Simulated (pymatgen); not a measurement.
# X-ray and neutron powder patterns of RhGe

RhGe, orthorhombic, space group Pnma (No. 62), with a = 5.700 Å, b = 3.250 Å and c = 6.480 Å. Both patterns were computed from this one structure by kinematic theory, for Mo Kα radiation (0.7107 Å) and neutrons of 2.0775 Å (nuclear scattering alone). The axis Q = 4π sin θ/λ doesn’t depend on the wavelength, so lines of the same planes stand at the same place.

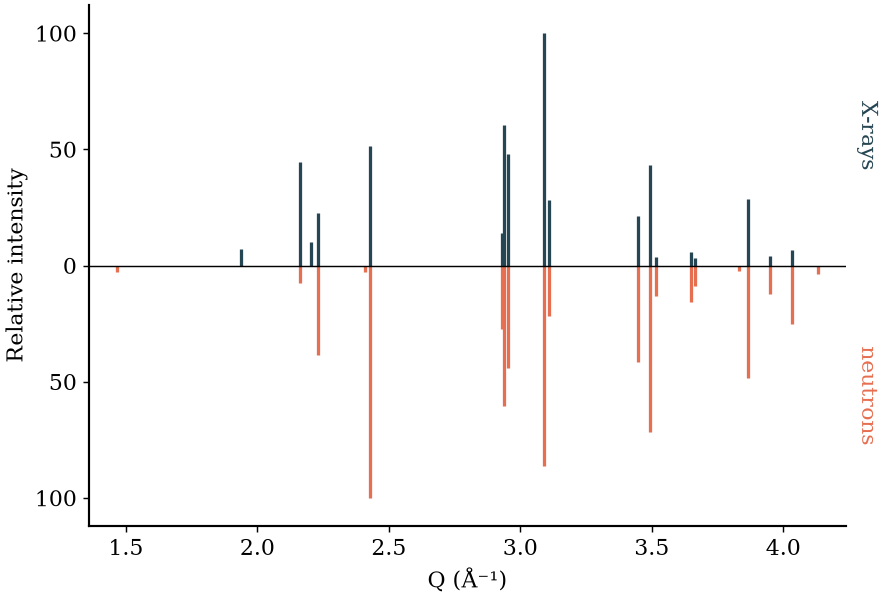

In the range that both cover, (211) (d = 2.034 Å) is the strongest line with X-rays and (111) (d = 2.588 Å) with neutrons. (111) goes from 52 % with X-rays to 100 % with neutrons. (011) goes from 44 % with X-rays to 7 % with neutrons. X-rays scatter from electrons, so Rh with 45 of them outweighs Ge with 32, and the atoms' scattering falls off towards high Q. Neutrons scatter from nuclei, without such a fall-off, and with scattering lengths that have nothing to do with the number of electrons: 5.9 fm for Rh and 8.2 fm for Ge. Both patterns are scaled to their strongest line in the range shown; lines under about 2 % are missing.

Run times and hardware (pymatgen, GeRh), all on 1 thread of Arm Neoverse N1, shared host:

| run | wall time |
| --- | --- |
| X-ray powder pattern | 1.9 s |
| neutron powder pattern | 1.9 s |
